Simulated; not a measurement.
## Single-point calculation of TiSi

System: TiSi (Cmmm, 8 atoms in the cell).
Method: DFT PBEsol, scalar-relativistic, plane waves, PAW, no spin polarisation.

The structure derives from a Materials Project entry. It belongs to a series of runs on one base structure; here: the relaxed cell repeated 4 times.

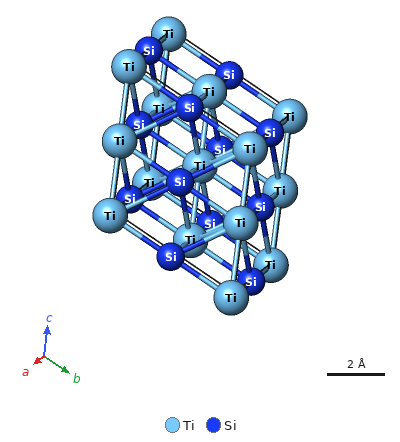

Fig. 1: The input geometry (ball-and-stick view of the cell of the calculation, seen slightly off an axis). An atom can appear more than once, as a periodic image.

**The input**
```yaml
crystal:
  lattice:
    - [-3.7931646534, 3.6056911681, 0.0]
    - [3.7931646534, 3.6056911681, 0.0]
    - [0.0, -3.6056911681, -4.1319875709]
  atoms:
    - { symbol: Ti, position: [0.4746327851, 0.4746327851, 0.4492655702] }
    - { symbol: Ti, position: [0.9746327851, 0.9746327851, 0.4492655702] }
    - { symbol: Ti, position: [0.4746327851, 0.4746327851, 0.9492655702] }
    - { symbol: Ti, position: [0.9746327851, 0.9746327851, 0.9492655702] }
    - { symbol: Si, position: [0.4746172149, 0.9746172149, 0.9492344298] }
    - { symbol: Si, position: [0.9746172149, 0.4746172149, 0.9492344298] }
    - { symbol: Si, position: [0.4746172149, 0.9746172149, 0.4492344298] }
    - { symbol: Si, position: [0.9746172149, 0.4746172149, 0.4492344298] }
basis:
  ecutwfc: 420
kpoints:
  mp_grid: { grid: [14, 14, 14] }
hamiltonian:
  xc: pbesol
scf:
  occupations: { method: gaussian, width: 0.15 }
output:
  forces: true
  stress: true
  eigenvalues: true
```

Run on 1 thread of Intel Xeon (Sapphire Rapids), 32 GiB of memory available, shared host.

Launched with:
```bash
dft run input.yaml --threads 1 --pin off --max-ram 2560MiB --backend cpu --events-out ev --progress --plain --runs-dir out
```

**What the program printed**
```
Engine: dft, x86_64-unknown-linux-gnu
Pseudopotentials: kind: paw
Pseudopotential: Ti, paw, valence charge 12, recommended cutoff 420 eV (normal), Ti.paw
Pseudopotential: Si, paw, valence charge 4, recommended cutoff 420 eV (normal), Si.paw
Functional definition: PBEsol
  exchange = pbesol_x
  correlation = pbesol_c
Crystal: 8 atoms, lattice volume = 113.026 Å³
Basis set: ecut = 420 eV, 2217 PW (Γ), exchange–correlation on 72×72×80 points (8 copies of the dense FFT grid, shifted against one another)
Bands: 40, of which v1, the nominal top of the filled ones, is band 32 counted from 1 (31 counted from 0)
Symmetry: 16 space group operations
Space group: Amm2 (ITA 38), of the structure as read, at distance tolerance 4.8e-5 Å
k-points: 428 of 2744 (time reversal used)
Non-local potential: Ti, projectors of the file, l = 0: 3, l = 1: 2, l = 2: 3, l = 3: 1
Non-local potential: Si, projectors of the file, l = 0: 2, l = 1: 2, l = 2: 2
PAW form: soft (Blöchl's): semilocal exchange-correlation on the pseudo side does not see the compensation charge
PAW frozen core: Ti, regenerated for the run's functional, and the local potential with it (the file was generated under x = pbe(κ = 0.804, μ = 0.2195149727645171), c = pbe(β = 0.06672455060314922))
PAW frozen core: Si, regenerated for the run's functional, and the local potential with it (the file was generated under x = pbe(κ = 0.804, μ = 0.2195149727645171), c = pbe(β = 0.06672455060314922))
PAW one-centre angular grid: Ti, 590 points (default); XC on 64 Gauss nodes
PAW one-centre angular grid: Si, 110 points (default); XC on 64 Gauss nodes
Initial density: superposition of atomic densities (neutral atoms: chi_scale 0, normalization atom), corrected by the library's trained network
Initial wavefunctions: pseudopotential atomic-orbital guess
Functional: x = pbesol(κ = 0.804, μ = 0.12345679012345678), c = pbesol(β = 0.046)
SCF iter   1: F=—  HF=-12386.571774 eV  |F-HF|=—  |Δ(HF+E_count)|=         —  Δρ=6.39e-3  dr2=3.05e-2  ethr=1.77e-3  ⟨swp⟩=5.7  Hψ=70289  notcnv=0
preconditioner: auto → Kerker (q_TF=auto, 2.482 Å⁻¹)  [metal: Δε(μ)=0.001 eV  Ē_g=5.339 eV  σ=0.150 eV  W_gap=0.01  n_scr=26 (ndim 8)  ℏωp=19.8 eV  f_vac=0.000  D(μ)=4.39/eV (n_scr^D=34)]
SCF iter   2: F=—  HF=-12386.562684 eV  |F-HF|=—  |Δ(HF+E_count)|=   9.09e-3  Δρ=2.76e-3  dr2=6.12e-3  ethr=4.77e-5  ⟨swp⟩=2.9  Hψ=34535  notcnv=0  defer=63
SCF iter   3: F=—  HF=-12386.561127 eV  |F-HF|=—  |Δ(HF+E_count)|=   1.56e-3  Δρ=8.11e-4  dr2=7.67e-4  ethr=9.56e-6  ⟨swp⟩=2.9  Hψ=29349  notcnv=0  defer=63
SCF iter   4: F=—  HF=-12386.560935 eV  |F-HF|=—  |Δ(HF+E_count)|=   1.92e-4  Δρ=6.97e-5  dr2=4.76e-6  ethr=1.20e-6  ⟨swp⟩=2.0  Hψ=22184  notcnv=0  defer=63
SCF iter   5: F=—  HF=-12386.560912 eV  |F-HF|=—  |Δ(HF+E_count)|=   2.35e-5  Δρ=1.68e-5  dr2=1.86e-7  ethr=7.44e-9  ⟨swp⟩=2.0  Hψ=23547  notcnv=0  defer=74
SCF iter   6: F=-12386.560912 eV  HF=-12386.560912 eV  |F-HF|=1.51e-9  |Δ(HF+E_count)|=   2.80e-8  Δρ=2.53e-6  dr2=6.32e-9  ethr=1.56e-10  ⟨swp⟩=8.0  Hψ=62211  notcnv=0
SCF 1 converged in 6 iterations: F = -12386.560912 eV  dr2 = 6.32e-9
  greatest PAW one-centre occupation: 0.999 electrons in one spin orbital (limit 2), on the Ti atom at site 3 (counted from 0), in its partial waves of l = 0
```

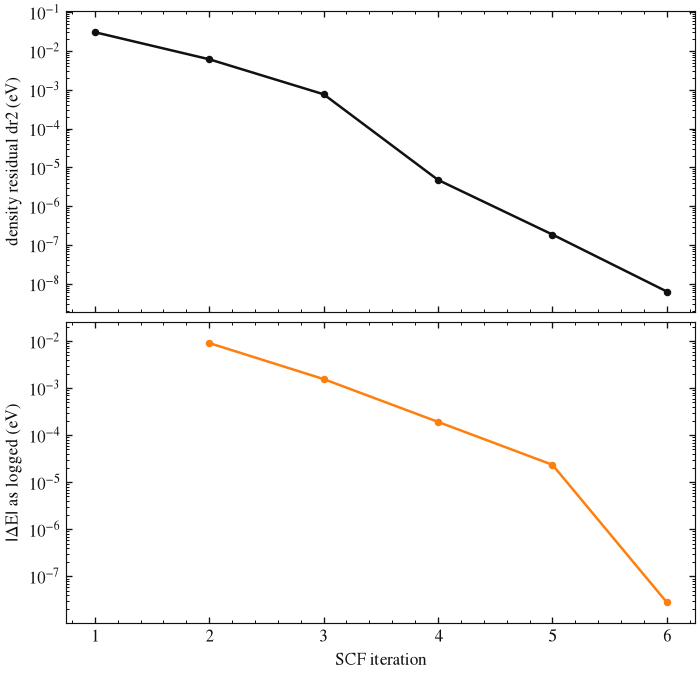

Fig. 2: Convergence of the self-consistent field: density residual dr2 and size of the energy change against the SCF iteration. The residual falls at every step.

```
SCF converged after 6 iterations
Free energy (F): -12386.560912 eV
Harris-Foulkes:  -12386.560912 eV  (|F-HF|=1.51e-9)
Internal energy: -12386.511210 eV  (E = F + TS)
E sigma→0 (E₀):  -12386.536061 eV
Entropy (-TS):   -0.049702 eV (-6.213 meV/atom)
Fermi energy:    13.851048 eV
--- Per-component energies (eV) ---
  E_band       = -479.530932
  E_kinetic    = 1272.813495
  E_local      = -3775.466666  (includes V_loc(G=0)·N_el)
  E_nonlocal   = 141.290069
  E_hartree    = 1632.848572
  E_xc         = -616.584153
  E_vxc        = -688.011531  (∫ρ·V_xc dr)
  E_paw        = -6087.989789  (= ΣΔE_a)
  E_vpaw       = -695.854834  (= ΣTr[D̂ρ^β])
  E_aug_tail   = 0.000501  (compensation charges beyond the density's cutoff)
  E_ewald      = -4954.107018
  E_core_change = 0.683780  (= ΣΔE_core)
  E_smearing   = -0.049702  (= −TS)
  E_closure    = -0.000000  (closes the sum)
  Σ components = -12386.560912   (vs F -12386.560912, Δ=0.00e0)
--- Forces (eV/Å), atoms counted from 1 ---
  atom   1  Ti    -0.00000000     0.00000000     0.00016320
  atom   2  Ti     0.00000000     0.00000000     0.00016320
  atom   3  Ti    -0.00000000     0.00000000     0.00016320
  atom   4  Ti     0.00000000     0.00000000     0.00016320
  atom   5  Si    -0.00000000    -0.00000000    -0.00016315
  atom   6  Si     0.00000000    -0.00000000    -0.00016315
  atom   7  Si    -0.00000000    -0.00000000    -0.00016315
  atom   8  Si     0.00000000    -0.00000000    -0.00016315
  max |Σ_I F_I| component: 1.93e-7 eV/Å
--- Stress (GPa, compression-positive) ---
       -0.117643      -0.000000      -0.000000
       -0.000000       0.145180       0.000000
       -0.000000       0.000000      -0.030823
  P = ⅓ Tr σ = -0.0011 GPa (-0.011 kbar)
--- Band table (eV; the first three rows and the last of 428) ---
  k-point 0: bands = ["-42.5341", "-42.4458", "-42.4458", "-42.3672", "-19.1939", "-19.1939", "-19.1333", "-19.0662", "-19.0550", "-19.0135", "-19.0135", "-18.9050", "-18.5993", "-18.4921", "-18.4921", "-18.4872", "1.8709", "5.7852", "5.7852", "8.0435", "8.8529", "8.8529", "10.1098", "11.2269", "11.2269", "11.2779", "12.0230", "12.0763", "12.0763", "12.1793", "12.4972", "12.6025", "12.8724", "13.4203", "15.2127", "15.2127", "15.6292", "15.6848", "15.6848", "15.8466"]
  k-point 1: bands = ["-42.5320", "-42.4458", "-42.4458", "-42.3693", "-19.1853", "-19.1853", "-19.1260", "-19.0642", "-19.0494", "-19.0136", "-19.0136", "-18.9070", "-18.6052", "-18.5009", "-18.5009", "-18.4962", "1.9167", "5.7499", "5.7499", "7.8379", "8.9457", "8.9457", "10.1676", "11.0554", "11.0554", "11.3184", "12.0058", "12.2052", "12.2630", "12.2630", "12.6259", "12.6866", "12.8183", "13.4436", "15.2105", "15.2105", "15.5959", "15.7110", "15.7110", "15.7848"]
  k-point 2: bands = ["-42.5259", "-42.4459", "-42.4459", "-42.3755", "-19.1599", "-19.1599", "-19.1043", "-19.0582", "-19.0331", "-19.0139", "-19.0139", "-18.9129", "-18.6226", "-18.5269", "-18.5269", "-18.5225", "2.0534", "5.6585", "5.6585", "7.3240", "9.2077", "9.2077", "10.3254", "10.7412", "10.7412", "11.4351", "11.9603", "12.2812", "12.6212", "12.6212", "12.6754", "12.6927", "13.1481", "13.5131", "15.2026", "15.2026", "15.4987", "15.5940", "15.5940", "15.7811"]
  k-point 427: bands = ["-42.4491", "-42.4491", "-42.4480", "-42.4480", "-19.0226", "-19.0226", "-18.9806", "-18.9806", "-18.8858", "-18.8858", "-18.8279", "-18.8279", "-18.8222", "-18.8222", "-18.8137", "-18.8137", "4.6467", "4.6467", "4.8796", "4.8796", "9.2225", "9.2225", "11.4897", "11.4897", "11.4940", "11.4940", "11.6529", "11.6529", "11.9250", "11.9250", "14.4285", "14.4285", "14.6484", "14.6484", "14.6975", "14.6975", "15.2285", "15.2285", "15.2632", "15.2632"]
```

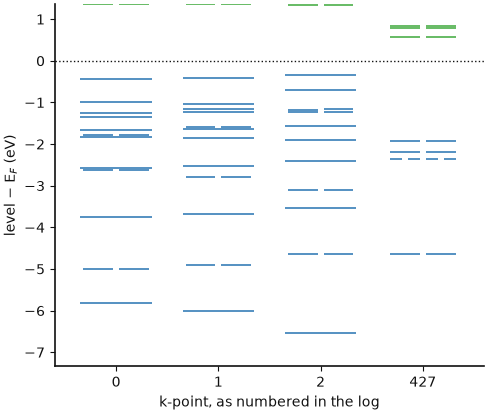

Fig. 3: Kohn–Sham levels near the Fermi level (dotted) at the few k-points that the log prints; levels within 0.02 eV of each other stand side by side. The system is metallic on the full mesh.

**Summary**

- outcome: converged
- space group (tolerance 0.01 Å): Cmmm (65)
- electrons treated: 64
- free energy: −12386.5609 eV
- Fermi energy: 13.851 eV
- gap on the k-point mesh: none (metallic)
- pressure: 0.00 GPa
- largest force (length of the vector): under 0.001 eV/Å
- wall time: 1.7 min
- peak memory: 1.5 GiB
